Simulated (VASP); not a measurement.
# ZnO (P6_3mc): a series in a change of volume, part 2 of 2

How do the elastic response and the band edges of ZnO follow a change of volume?

VASP 6.6.1, plane waves and PAW; the level of theory is named at each step.

So far. Step 5 (Band edges, r2SCAN): The run ends at a pressure of 8.02 GPa, with forces up to 0.0094 eV/Å.

## (6) All members

Runs beyond LDA use the data sets made with LDA; this shifts their levels slightly, and their total energies have another zero (at TB-mBJ, which has no energy functional, they mean nothing).

The other members went through these steps as far as the tables show, with the same cutoff and, step by step, the same mesh; 24 runs are not shown. The session took 10 core hours (wall time by ranks) on a shared machine.

| volume over the relaxed volume | volume (Å³/atom) | pressure (GPa) | energy above the unstrained row (meV/atom) | gap on the mesh, LDA (eV) |
| --- | --- | --- | --- | --- |
| 0.940 | 10.718 | 11.593 | 25.114 | 0.899 |
| 0.960 | 10.946 | 7.318 | 11.178 | 0.866 |
| 0.980 | 11.174 | 3.475 | 3.002 | 0.833 |
| 0.990 | 11.288 | 1.709 | 0.898 | 0.817 |
| 1 | 11.402 | 0.054 | 0.000 | 0.800 |
| 1.010 | 11.516 | -1.525 | 0.291 | 0.784 |
| 1.020 | 11.630 | -3.033 | 1.650 | 0.768 |
| 1.040 | 11.858 | -5.793 | 7.460 | 0.737 |
| 1.060 | 12.086 | -8.239 | 16.981 | 0.706 |

A cubic of the pressure in ln(V/V₀) through all rows has the slope −B at V₀: B = 162 GPa, and its curvature gives B′ = 4.5.

Band edges at TB-mBJ with spin-orbit coupling, counted from the valence-band top at Γ, spin-orbit pairs averaged, with one row partly withheld:

| volume over the relaxed volume | gap (eV) | conduction band at Γ (eV) | lowest conduction level on M–L (eV) | second valence level below the top (eV) | third valence level below the top (eV) |
| --- | --- | --- | --- | --- | --- |
| 0.940 | 2.607 | 2.607 | 7.441 | 0.060 | 0.166 |
| 0.960 | 2.596 | 2.596 | 7.417 | 0.059 | 0.158 |
| 0.980 | 2.584 | 2.584 | 7.390 | 0.057 | 0.151 |
| 0.990 | 2.578 | 2.578 | 7.375 | 0.056 | 0.148 |
| 1 | 2.571 | 2.571 | 7.360 | 0.055 | 0.144 |
| 1.010 | ? | ? | 7.345 | 0.054 | 0.139 |
| 1.020 | 2.557 | 2.557 | 7.328 | 0.053 | 0.136 |
| 1.040 | 2.541 | 2.541 | 7.293 | 0.052 | 0.127 |
| 1.060 | 2.524 | 2.524 | 7.255 | 0.050 | 0.122 |

Conduction masses, in electron masses:

```csv
volume over the relaxed volume,"conduction mass at Γ, along the axis","conduction mass at Γ, across it"
0.940,0.329,0.340
0.960,0.326,0.335
0.980,0.325,0.336
0.990,0.325,0.335
1,0.323,0.338
1.010,0.323,0.334
1.020,0.319,0.332
1.040,0.324,0.334
1.060,0.316,0.328
```

Band edges at r2SCAN, counted from the valence-band top at Γ:

```csv
volume over the relaxed volume,gap (eV),conduction band at Γ (eV),lowest conduction level on M–L (eV),second valence level below the top (eV),third valence level below the top (eV)
0.940,1.390,1.390,6.231,0.000,0.127
0.960,1.358,1.359,6.198,0.000,0.119
0.980,1.326,1.327,6.156,0.000,0.113
0.990,1.311,1.312,6.135,0.000,0.109
1,1.296,1.296,6.113,0.000,0.106
1.010,1.281,1.281,6.092,0.000,0.102
1.020,1.266,1.266,6.070,0.000,0.099
1.040,1.236,1.236,6.025,0.000,0.092
1.060,1.206,1.206,5.978,0.000,0.087
```

Conduction masses, in electron masses:

```csv
volume over the relaxed volume,"conduction mass at Γ, along the axis","conduction mass at Γ, across it"
0.940,0.207,0.211
0.960,0.202,0.205
0.980,0.199,0.202
0.990,0.196,0.199
1,0.195,0.199
1.010,0.192,0.195
1.020,0.190,0.193
1.040,0.186,0.189
1.060,0.183,0.186
```

## (7) A fit to the known rows

The quantity to fit is the conduction level at Γ above the mean of the three top valence levels at TB-mBJ with spin-orbit coupling: 2.682, 2.668, 2.653, 2.646, 2.638, 2.620, 2.601, 2.581 eV in the rows shown.

Fitting a parabola to the 8 known rows (u: logarithm of the volume ratio) gives E = − 2.081 u² − 0.8490 u + 2.637 in eV; the residuals are 3.5e-4 eV r.m.s.

At u = 0.009950 this predicts 2.6288 eV.

## (8) The withheld row

The calculation gives 2.6294 eV, so the prediction is 0.0006 eV too low, within twice the residual of the fit.

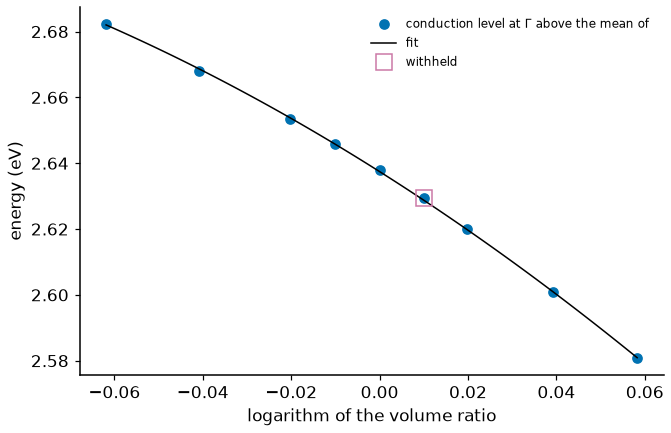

The rows, the fit and the withheld row.

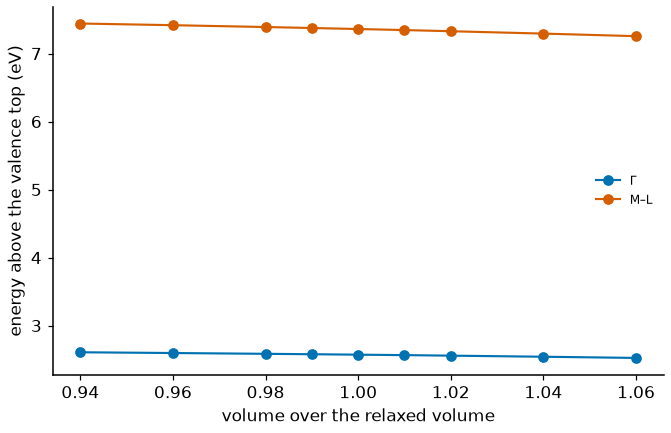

Conduction valleys at TB-mBJ with spin-orbit coupling.

## (9) Outcome

```
bulk modulus                                                                                                           : 162 GPa
gap of the unstrained cell, TB-mBJ with spin-orbit coupling                                                            : 2.57 eV
gap of the unstrained cell, r2SCAN                                                                                     : 1.30 eV
dE/d ln V of the conduction level at Γ above the mean of the three top valence levels, TB-mBJ with spin-orbit coupling : -0.85 eV
error of the predicted row                                                                                             : -0.6 meV
```

What this shows: The slope of the energy gives 0.41 GPa at the relaxed volume where the pressure column has 0.05 GPa, a mark of the finite basis. At TB-mBJ with spin-orbit coupling the lowest conduction valley is Γ throughout, and the gap runs between 2.52 and 2.61 eV. At r2SCAN the lowest conduction valley is Γ throughout, and the gap runs between 1.21 and 1.39 eV. Hole masses are left out throughout, since the top bands are degenerate or cross in many series; of conduction masses, those of the Γ, L and (for Si and Ge under (001) strain) Δ valleys are kept where they change by under an eighth between rows. A measured gap of unstrained ZnO is 3.4 eV (arxiv:0805.4641, fundamental direct gap at Gamma, experimental literature value, temperature not given); the static gaps here belong to the lattice relaxed at LDA. TB-mBJ is a potential fitted for gaps; it has no energy functional, so its total energies and forces mean nothing, and its bands tend to come out too narrow. r2SCAN opens gaps somewhat over GGA but leaves them below measured values as a rule. Spin-orbit coupling is left out at r2SCAN, so the valence splittings there lack it. Temperature, zero-point motion and excitons are left out.

Wall times in the study that this comes from, which may hold more runs than are used here (VASP, ZnO, 4 atoms, cutoff 600 eV), on shared hosts:

| run | level | k-mesh | hardware | runs | wall time |
| --- | --- | --- | --- | --- | --- |
| cell relaxation | LDA | 11×11×6 | 16 MPI ranks of Intel Xeon Platinum 8259CL at 2.50GHz (Skylake/Cascade Lake) | 1 | 14 s |
| cell relaxation | LDA | 11×11×6 | 4 MPI ranks of Intel Xeon Platinum 8259CL at 2.50GHz (Skylake/Cascade Lake) | 9 | 33 to 51 s each |
| SCF and bands | TB-mBJ, spin-orbit | 9×9×5 | 4 MPI ranks of Intel Xeon Platinum 8259CL at 2.50GHz (Skylake/Cascade Lake) | 9 | 8.9 to 18 min each |
| SCF and bands | r2SCAN | 9×9×5 | 4 MPI ranks of Intel Xeon Platinum 8259CL at 2.50GHz (Skylake/Cascade Lake) | 9 | 60 s to 2.4 min each |

[Lines on the potential files, build, host, timing and source positions are cut from VASP's logs without a mark.]

[Logs are printed without paths, hosts, clocks, repeated set-up lines and the standing remarks that a program may print on its own settings, such as how far it seeks lower states.]

[Hosts, paths, dates, database ids (printed as entryN), source tags and the programs' standing remarks are cut or masked in the printed files.]

[In band tables of VASP the shares of atoms and orbitals are scaled to a sum of 1 inside the atoms' spheres.]
